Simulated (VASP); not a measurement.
## SrVO3: convergence with the plane-wave cutoff and precision settings

How sensitive are energy and pressure of SrVO3 to the plane-wave cutoff and precision settings? The series runs use LDA. The plane-wave cutoff tried: ENCUT = 240; ENCUT = 300; ENCUT = 360; ENCUT = 400; ENCUT = 460; ENCUT = 520; ENCUT = 640; ENCUT = 800. The precision settings tried: PREC = Low; PREC = Medium; PREC = Normal; PREC = Single; PREC = Accurate; LREAL = Auto; ADDGRID = .TRUE.; LASPH = .FALSE.. The start is a cell from a database of measured crystal structures.

Main program and level: VASP 6.6.1; LDA, spin-polarised from a ferromagnetic start (one magnetic atom a cell); plane waves and PAW (Sr_sv, V_sv, O).

### 1. The structure

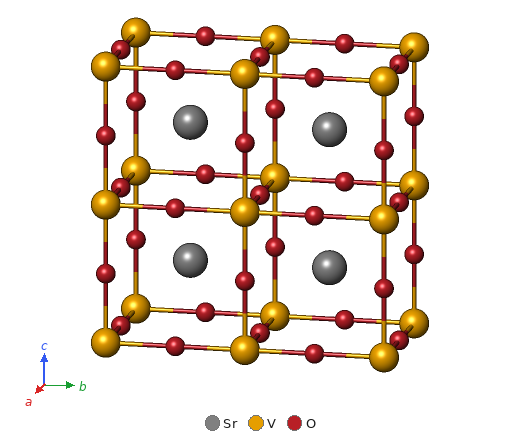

The starting structure, seen slightly off an axis (strontium grey, vanadium orange, oxygen red). 1×2×2 cells are drawn. Some periodic images of atoms are drawn too.

Coordinates:

```xyz
5
Lattice="3.8409 0.0000 0.0000 0.0000 3.8409 0.0000 0.0000 0.0000 3.8409" Properties=species:S:1:pos:R:3 pbc="T T T"
Sr    1.9204    1.9204    1.9204
V     0.0000    0.0000    0.0000
O     1.9204    0.0000    0.0000
O     0.0000    1.9204    0.0000
O     0.0000    0.0000    1.9204
```

### 2. Plane-wave cutoff: ENCUT = 240

The basis grows with ENCUT, and energy and stress both move with it. LDA, the lowest rung, knows the local density alone.

Input file INCAR:

```
SYSTEM = SrVO3
PREC = Accurate
ENCUT = 240
EDIFF = 1E-06
NELM = 100
ISMEAR = -1
SIGMA = 0.05
LREAL = .FALSE.
ALGO = Normal
GGA = CA
NBANDS = 31
ISPIN = 2
MAGMOM = 0 2 0 0 0
LASPH = .TRUE.
LMAXMIX = 4
LORBIT = 11
LWAVE = .FALSE.
LCHARG = .FALSE.
KPAR = 4
ISIF = 2
```

Input file POSCAR:

```
SrVO3
1.0
    3.8409000000      0.0000000000      0.0000000000
    0.0000000000      3.8409000000      0.0000000000
    0.0000000000      0.0000000000      3.8409000000
Sr V O
1 1 3
Direct
    0.5000000000      0.5000000000      0.5000000000
    0.0000000000      0.0000000000      0.0000000000
    0.5000000000      0.0000000000      0.0000000000
    0.0000000000      0.5000000000      0.0000000000
    0.0000000000      0.0000000000      0.5000000000
```

Input file KPOINTS:

```
Automatic mesh
0
Gamma
7 7 7
0 0 0
```

The projector-augmented-wave data sets are Sr_sv, V_sv and O (PBE family, release 64).

The run is started by

```
mpirun -np 4 vasp_std
```

The program printed:

```text
[banner, memory and clock lines left out]
running    4 mpi-ranks, on    1 nodes
 distrk:  each k-point on    1 cores,    4 groups
 distr:  one band on    1 cores,    1 groups

 POSCAR found type information on POSCAR SrV O
 POSCAR found :  3 types and       5 ions
|                                                                             |
|               ----> ADVICE to this user running VASP <----                  |
|                                                                             |
|     You enforced a specific xc type in the INCAR file but a different       |
|     [... a line on the potential file left out ...]
|     I HOPE YOU KNOW WHAT YOU ARE DOING!                                     |
|                                                                             |

 LDA part: xc-table for (Slater(with rela. corr.)+CA(PZ))
 , standard interpolation
 POSCAR, INCAR and KPOINTS ok, starting setup
 FFT: planning ... GRIDC
 FFT: planning ... GRID_SOFT
 FFT: planning ... GRID
 WAVECAR not read
 entering main loop
       N       E                     dE             d eps       ncg     rms          rms(c)
DAV:   1     0.207879545258E+03    0.20788E+03   -0.13803E+04  2567   0.772E+02
DAV:   2    -0.396314447838E+02   -0.24751E+03   -0.24002E+03  3066   0.278E+02
DAV:   3    -0.512011696880E+02   -0.11570E+02   -0.11501E+02  3488   0.598E+01
DAV:   4    -0.514113388623E+02   -0.21017E+00   -0.20976E+00  3291   0.591E+00
DAV:   5    -0.514139116474E+02   -0.25728E-02   -0.25727E-02  2976   0.509E-01    0.419E+01
DAV:   6    -0.453629577416E+02    0.60510E+01   -0.23968E+01  2488   0.480E+01    0.168E+01
DAV:   7    -0.448861419857E+02    0.47682E+00   -0.87494E+00  2510   0.252E+01    0.165E+01
DAV:   8    -0.445361425982E+02    0.35000E+00   -0.35377E+00  2522   0.159E+01    0.602E+00
DAV:   9    -0.443256229993E+02    0.21052E+00   -0.63901E-01  2683   0.697E+00    0.103E+00
DAV:  10    -0.443249591479E+02    0.66385E-03   -0.25598E-02  3071   0.896E-01    0.566E-01
DAV:  11    -0.443243702392E+02    0.58891E-03   -0.50801E-03  2880   0.444E-01    0.265E-01
DAV:  12    -0.443244032203E+02   -0.32981E-04   -0.44702E-04  3141   0.129E-01    0.101E-01
DAV:  13    -0.443244161568E+02   -0.12937E-04   -0.66655E-05  3101   0.580E-02    0.646E-02
DAV:  14    -0.443243836005E+02    0.32556E-04   -0.55637E-05  2819   0.649E-02    0.209E-02
DAV:  15    -0.443243819258E+02    0.16747E-05   -0.26458E-05  2808   0.386E-02    0.126E-02
DAV:  16    -0.443243809479E+02    0.97786E-06   -0.45519E-06  2217   0.175E-02
   1 F= -.44324381E+02 E0= -.44318556E+02  d E =-.116490E-01  mag=    -0.0000
```

Run time: 9.8 s. Hardware: 4 MPI ranks of AMD EPYC 7R43, shared host; peak memory 0.39 GiB; 30 s of CPU time.

Lines that name or quote the potential files are left out of all logs, and their timing lines are given in words.

Parts of OUTCAR (step 2):

```text
ion  position               nearest neighbor table
   1  0.500  0.500  0.500-   3 2.72   4 2.72   5 2.72   3 2.72   4 2.72   3 2.72   5 2.72   3 2.72
                             4 2.72   5 2.72   4 2.72   5 2.72   2 3.33   2 3.33   2 3.33   2 3.33
   2  0.000  0.000  0.000-   3 1.92   4 1.92   5 1.92   5 1.92   4 1.92   3 1.92   1 3.33   1 3.33
                             1 3.33   1 3.33   1 3.33   1 3.33   1 3.33   1 3.33
   3  0.500  0.000  0.000-   2 1.92   2 1.92   1 2.72   1 2.72   1 2.72   1 2.72
   4  0.000  0.500  0.000-   2 1.92   2 1.92   1 2.72   1 2.72   1 2.72   1 2.72
   5  0.000  0.000  0.500-   2 1.92   2 1.92   1 2.72   1 2.72   1 2.72   1 2.72

  LATTYP: Found a simple cubic cell.
 ALAT       =     3.8409000000

 Subroutine GETGRP returns: Found 48 space group operations
 (whereof 48 operations were pure point group operations)

The static configuration has the point symmetry O_h .

 Found     20 irreducible k-points:

   k-points           NKPTS =     20   k-points in BZ     NKDIM =     20   number of bands    NBANDS=     31

   dimension x,y,z NGX =    20 NGY =   20 NGZ =   20
   dimension x,y,z NGXF=    40 NGYF=   40 NGZF=   40

   ENCUT  =  240.0 eV  17.64 Ry    4.20 a.u.   4.85  4.85  4.85*2*pi/ulx,y,z

   NELECT =      41.0000    total number of electrons

 k-points in reciprocal lattice and weights: Automatic mesh
   0.00000000  0.00000000  0.00000000       0.003
   0.14285714  0.00000000  0.00000000       0.017
   0.28571429  0.00000000  0.00000000       0.017
   0.42857143  0.00000000  0.00000000       0.017
   0.14285714  0.14285714  0.00000000       0.035
   0.28571429  0.14285714  0.00000000       0.070
   0.42857143  0.14285714  0.00000000       0.070
   0.28571429  0.28571429  0.00000000       0.035
   0.42857143  0.28571429  0.00000000       0.070
[...]
0.42857143  0.42857143  0.28571429       0.070
   0.42857143  0.42857143  0.42857143       0.023

 average (electrostatic) potential at core
       1 -33.8360       2 -75.7873       3 -71.8220       4 -71.8220       5 -71.8220

 E-fermi :   5.7658

 spin component 1
 k-point     1 :       0.0000    0.0000    0.0000
  band No.  band energies     occupation
    ...
     19       3.5275      1.00000
     20       3.5275      1.00000
     21       4.8778      1.00000
     22       4.8778      1.00000
     23       4.8778      1.00000
     24       7.1034      0.00000
     25       7.1034      0.00000
     26       9.3172      0.00000
     27       9.3172      0.00000
     28      10.3028      0.00000
    ...

 k-point     2 :       0.1429    0.0000    0.0000
  band No.  band energies     occupation
    ...
     19       3.1787      1.00000
     20       3.1787      1.00000
     21       4.8977      1.00000
     22       5.3660      0.99966
     23       5.3660      0.99966
     24       7.1022      0.00000
     25       7.7485      0.00000
     26       9.6751      0.00000
     27       9.7067      0.00000
     28      10.8090      0.00000
    ...

 k-point     3 :       0.2857    0.0000    0.0000
  band No.  band energies     occupation
    ...
     17       1.7725      1.00000
     18       1.9020      1.00000
     19       2.9644      1.00000
     20       2.9644      1.00000
     21       4.9545      1.00000
     22       6.2354      0.00008
     23       6.2354      0.00008
     24       7.1050      0.00000
     25       8.7389      0.00000
     26      10.5841      0.00000
    ...

 k-point     4 :       0.4286    0.0000    0.0000
  band No.  band energies     occupation
    ...
     17       1.3118      1.00000
     18       1.7569      1.00000
     19       2.8481      1.00000
     20       2.8481      1.00000
     21       5.0031      1.00000
     22       6.7614      0.00000
     23       6.7614      0.00000
     24       7.1130      0.00000
     25       9.4083      0.00000
     26      11.4074      0.00000
    ...

 k-point     5 :       0.1429    0.1429    0.0000
  band No.  band energies     occupation
    ...
     19       2.9386      1.00000
     20       3.0031      1.00000
     21       5.3312      0.99983
     22       5.4449      0.99837
     23       5.6363      0.93028
     24       7.4255      0.00000
     25       8.1251      0.00000
     26      10.0280      0.00000
     27      10.0437      0.00000
     28      11.1638      0.00000
    ...

 k-point     6 :       0.2857    0.1429    0.0000
  band No.  band energies     occupation
    ...
     17       1.8836      1.00000
     18       2.4500      1.00000
     19       2.6694      1.00000
     20       2.7671      1.00000
     21       5.4165      0.99908
     22       6.2077      0.00015
     23       6.2588      0.00005
     24       7.5287      0.00000
     25       9.0930      0.00000
     26      10.8135      0.00000
    ...

  Total      -42.0137970    -42.0137970    -42.0137970     -0.0000000     -0.0000000      0.0000000
  in kB    -1187.9646411  -1187.9646411  -1187.9646411     -0.0000000     -0.0000000      0.0000000
  external PRESSURE =   -1187.9646411 kB  Pullay stress =       0.0000000 kB

  energy-cutoff  :      240.00
  volume of cell :       56.66
      direct lattice vectors                 reciprocal lattice vectors
     3.840900000  0.000000000  0.000000000     0.260355646  0.000000000  0.000000000
     0.000000000  3.840900000  0.000000000     0.000000000  0.260355646  0.000000000
     0.000000000  0.000000000  3.840900000     0.000000000  0.000000000  0.260355646

 POSITION                                       TOTAL-FORCE (eV/Angst)
 -----------------------------------------------------------------------------------
      1.92045      1.92045      1.92045         0.000000      0.000000      0.000000
      0.00000      0.00000      0.00000         0.000000      0.000000      0.000000
      1.92045      0.00000      0.00000         0.000000      0.000000      0.000000
      0.00000      1.92045      0.00000         0.000000      0.000000      0.000000
      0.00000      0.00000      1.92045         0.000000      0.000000      0.000000
 -----------------------------------------------------------------------------------
    total drift:                               -0.000000      0.000000     -0.000000

  FREE ENERGIE OF THE ION-ELECTRON SYSTEM (eV)
  ---------------------------------------------------
  free  energy   TOTEN  =       -44.3243809479 eV

  energy  without entropy=      -44.3127319148  energy(sigma->0) =      -44.31855643

 total charge
# of ion       s       p       d       tot
------------------------------------------
    1        1.996   5.708   0.222   7.925
    2        2.293   6.411   2.976  11.680
    3        1.760   3.577   0.000   5.338
    4        1.760   3.577   0.000   5.338
    5        1.760   3.577   0.000   5.338
--------------------------------------------------
tot          9.570  22.851   3.198  35.619

 magnetization (x)
# of ion       s       p       d       tot
------------------------------------------
    1       -0.000  -0.000  -0.000  -0.000
    2       -0.000   0.000   0.000   0.000
    3       -0.000   0.000   0.000   0.000
    4       -0.000   0.000   0.000   0.000
    5       -0.000   0.000   0.000   0.000
--------------------------------------------------
tot         -0.000   0.000   0.000   0.000

[... 6 further parts left out ...]
```

The moments of the start collapse, so the state is non-magnetic; other starts or orders were not tried. The PAW data sets were made with PBE, though LDA sets exist; this is a small mismatch. Oxides and halides of V are often magnetic insulators, and a metal at this level, without U or exact exchange, may be an artefact.

Numbers from this step:

- SCF cycles: 16
- electrons: 41
- bands: 31
- irreducible k-points: 20
- symmetry operations: 48
- free energy (TOTEN): -44.32 eV
- energy at zero smearing: -44.32 eV
- Fermi energy: 5.766 eV
- pressure: -118.8 GPa
- metallic: yes

The spin moment in the PAW sphere vanishes on all atoms.

The series starts at -8.8637 eV an atom and -118.80 GPa, after 16 cycles in 9.8 s.

### 3. Plane-wave cutoff: ENCUT = 300

INCAR, as its differences from that of step 2:

```diff
@@ -2,3 +2,3 @@
 PREC = Accurate
-ENCUT = 240
+ENCUT = 300
 EDIFF = 1E-06
```

POSCAR is that of step 2.

KPOINTS is that of step 2.

The run is started by

```
mpirun -np 4 vasp_std
```

The program printed:

```text
[banner, memory and clock lines left out]
running    4 mpi-ranks, on    1 nodes
[...]
[... a notice as in an earlier step ...]

 LDA part: xc-table for (Slater(with rela. corr.)+CA(PZ))
 , standard interpolation
 POSCAR, INCAR and KPOINTS ok, starting setup
[...]
entering main loop
       N       E                     dE             d eps       ncg     rms          rms(c)
DAV:   1     0.258169371936E+03    0.25817E+03   -0.15614E+04  2512   0.909E+02
DAV:   2    -0.370034028051E+02   -0.29517E+03   -0.28504E+03  3100   0.312E+02
DAV:   3    -0.522328877054E+02   -0.15229E+02   -0.15130E+02  3378   0.727E+01
DAV:   4    -0.525304414606E+02   -0.29755E+00   -0.29676E+00  3413   0.742E+00
[...]
DAV:  15    -0.439981066859E+02   -0.22015E-05   -0.82797E-06  2923   0.207E-02    0.173E-02
DAV:  16    -0.439981050844E+02    0.16014E-05   -0.40083E-06  2304   0.185E-02    0.412E-03
DAV:  17    -0.439981050267E+02    0.57771E-07   -0.25588E-07  1240   0.403E-03
   1 F= -.43998105E+02 E0= -.43992322E+02  d E =-.115669E-01  mag=    -0.0001
```

Elapsed: 15 s, on 4 MPI ranks; peak memory 0.46 GiB; 52 s of CPU time.

From OUTCAR (step 3):

```text
  Total      -18.3081223    -18.3081223    -18.3081223     -0.0000000      0.0000000     -0.0000000
  in kB     -517.6728471   -517.6728471   -517.6728471     -0.0000000      0.0000000     -0.0000000
  external PRESSURE =    -517.6728471 kB  Pullay stress =       0.0000000 kB

 POSITION                                       TOTAL-FORCE (eV/Angst)
 -----------------------------------------------------------------------------------
      1.92045      1.92045      1.92045         0.000000      0.000000      0.000000
      0.00000      0.00000      0.00000         0.000000      0.000000      0.000000
      1.92045      0.00000      0.00000         0.000000      0.000000      0.000000
      0.00000      1.92045      0.00000         0.000000      0.000000      0.000000
      0.00000      0.00000      1.92045         0.000000      0.000000      0.000000
 -----------------------------------------------------------------------------------
    total drift:                                0.000000      0.000000     -0.000000

  FREE ENERGIE OF THE ION-ELECTRON SYSTEM (eV)
  ---------------------------------------------------
  free  energy   TOTEN  =       -43.9981050267 eV

  energy  without entropy=      -43.9865380969  energy(sigma->0) =      -43.99232156

 magnetization (x)
# of ion       s       p       d       tot
------------------------------------------
    1        0.000  -0.000   0.000  -0.000
    2        0.000  -0.000  -0.000  -0.000
    3       -0.000   0.000   0.000   0.000
    4       -0.000   0.000   0.000   0.000
    5       -0.000   0.000   0.000   0.000
--------------------------------------------------
tot         -0.000   0.000  -0.000  -0.000

[... 1 part as in an earlier step ...]

[... 2 further parts left out ...]
[key lines of the parts left out:]
E-fermi :   5.7643
```

Against the run before the energy moves by +65.25 meV an atom and the pressure by +67.03 GPa, after 17 cycles in 15 s.

### 4. Plane-wave cutoff: ENCUT = 360

INCAR, as its differences from that of step 3:

```diff
@@ -2,3 +2,3 @@
 PREC = Accurate
-ENCUT = 300
+ENCUT = 360
 EDIFF = 1E-06
```

POSCAR is that of step 3.

KPOINTS is that of step 3.

The run is started by

```
mpirun -np 4 vasp_std
```

The program printed:

```text
[... set-up lines as in an earlier step ...]
 entering main loop
       N       E                     dE             d eps       ncg     rms          rms(c)
DAV:   1     0.292625562944E+03    0.29263E+03   -0.17422E+04  2480   0.104E+03
DAV:   2    -0.357457147443E+02   -0.32837E+03   -0.31749E+03  3032   0.336E+02
DAV:   3    -0.527321124837E+02   -0.16986E+02   -0.16873E+02  3363   0.799E+01
DAV:   4    -0.530889926118E+02   -0.35688E+00   -0.35625E+00  3364   0.870E+00
[...]
DAV:  14    -0.438332133248E+02    0.24621E-04   -0.31355E-05  3000   0.512E-02    0.303E-02
DAV:  15    -0.438332043171E+02    0.90077E-05   -0.27549E-05  2622   0.468E-02    0.559E-03
DAV:  16    -0.438332045390E+02   -0.22189E-06   -0.15547E-06  2119   0.714E-03
   1 F= -.43833205E+02 E0= -.43827373E+02  d E =-.116632E-01  mag=     0.0001
```

Run time: 17 s. Hardware: 4 MPI ranks; peak memory 0.46 GiB.

OUTCAR, selected parts (step 4):

```text
  Total       -8.3927393     -8.3927393     -8.3927393      0.0000000      0.0000000     -0.0000000
  in kB     -237.3096032   -237.3096032   -237.3096032      0.0000000      0.0000000     -0.0000000
  external PRESSURE =    -237.3096032 kB  Pullay stress =       0.0000000 kB

  FREE ENERGIE OF THE ION-ELECTRON SYSTEM (eV)
  ---------------------------------------------------
  free  energy   TOTEN  =       -43.8332045390 eV

  energy  without entropy=      -43.8215413713  energy(sigma->0) =      -43.82737296

 magnetization (x)
# of ion       s       p       d       tot
------------------------------------------
    1        0.000   0.000   0.000   0.000
    2        0.000   0.000   0.000   0.000
    3       -0.000  -0.000   0.000  -0.000
    4       -0.000  -0.000   0.000  -0.000
    5       -0.000  -0.000   0.000  -0.000
--------------------------------------------------
tot          0.000  -0.000   0.000   0.000

[... 2 parts as in an earlier step ...]

[... 2 further parts left out ...]
[key lines of the parts left out:]
E-fermi :   5.7788
```

Against the run before the energy moves by +32.99 meV an atom and the pressure by +28.04 GPa, after 16 cycles in 17 s.

### 5. Plane-wave cutoff: ENCUT = 400

INCAR, as its differences from that of step 4:

```diff
@@ -2,3 +2,3 @@
 PREC = Accurate
-ENCUT = 360
+ENCUT = 400
 EDIFF = 1E-06
```

POSCAR is that of step 4.

KPOINTS is that of step 4.

The run is started by

```
mpirun -np 4 vasp_std
```

The program printed:

```text
[... set-up lines as in an earlier step ...]
 entering main loop
       N       E                     dE             d eps       ncg     rms          rms(c)
DAV:   1     0.309077515908E+03    0.30908E+03   -0.18444E+04  2488   0.112E+03
DAV:   2    -0.340865915327E+02   -0.34316E+03   -0.33063E+03  2967   0.350E+02
DAV:   3    -0.528305563180E+02   -0.18744E+02   -0.18601E+02  3323   0.847E+01
DAV:   4    -0.532767467731E+02   -0.44619E+00   -0.44490E+00  3368   0.942E+00
[...]
DAV:  14    -0.438190990617E+02    0.22510E-04   -0.43878E-05  2908   0.592E-02    0.268E-02
DAV:  15    -0.438190907308E+02    0.83310E-05   -0.23365E-05  2601   0.423E-02    0.584E-03
DAV:  16    -0.438190910187E+02   -0.28795E-06   -0.16331E-06  2093   0.712E-03
   1 F= -.43819091E+02 E0= -.43813266E+02  d E =-.116493E-01  mag=     0.0001
```

The job ended after 26 s (4 MPI ranks; peak memory 0.55 GiB).

Parts of OUTCAR (step 5):

```text
  Total       -5.4784088     -5.4784088     -5.4784088     -0.0000000     -0.0000000      0.0000000
  in kB     -154.9052081   -154.9052081   -154.9052081     -0.0000000     -0.0000000      0.0000000
  external PRESSURE =    -154.9052081 kB  Pullay stress =       0.0000000 kB

  FREE ENERGIE OF THE ION-ELECTRON SYSTEM (eV)
  ---------------------------------------------------
  free  energy   TOTEN  =       -43.8190910187 eV

  energy  without entropy=      -43.8074416783  energy(sigma->0) =      -43.81326635

 magnetization (x)
# of ion       s       p       d       tot
------------------------------------------
    1        0.000   0.000   0.000   0.000
    2        0.000   0.000   0.000   0.000
    3        0.000  -0.000   0.000  -0.000
    4        0.000  -0.000   0.000  -0.000
    5        0.000  -0.000   0.000  -0.000
--------------------------------------------------
tot          0.000  -0.000   0.000   0.000

[... 2 parts as in an earlier step ...]

[... 2 further parts left out ...]
[key lines of the parts left out:]
E-fermi :   5.7830
```

Against the run before the energy moves by +2.82 meV an atom and the pressure by +8.24 GPa, after 16 cycles in 26 s.

[end of part 1 of 3]

[Lines on the potential files, build, host, timing and source positions are cut from VASP's logs without a mark.]

[Logs are printed without paths, hosts, clocks, repeated set-up lines and the standing remarks that a program may print on its own settings, such as how far it seeks lower states.]

[Hosts, paths, dates, database ids (printed as entryN), source tags and the programs' standing remarks are cut or masked in the printed files.]

[A measured line is paired with the nearest computed mode of its activity, which favours agreement.]

[In band tables of VASP the shares of atoms and orbitals are scaled to a sum of 1 inside the atoms' spheres.]
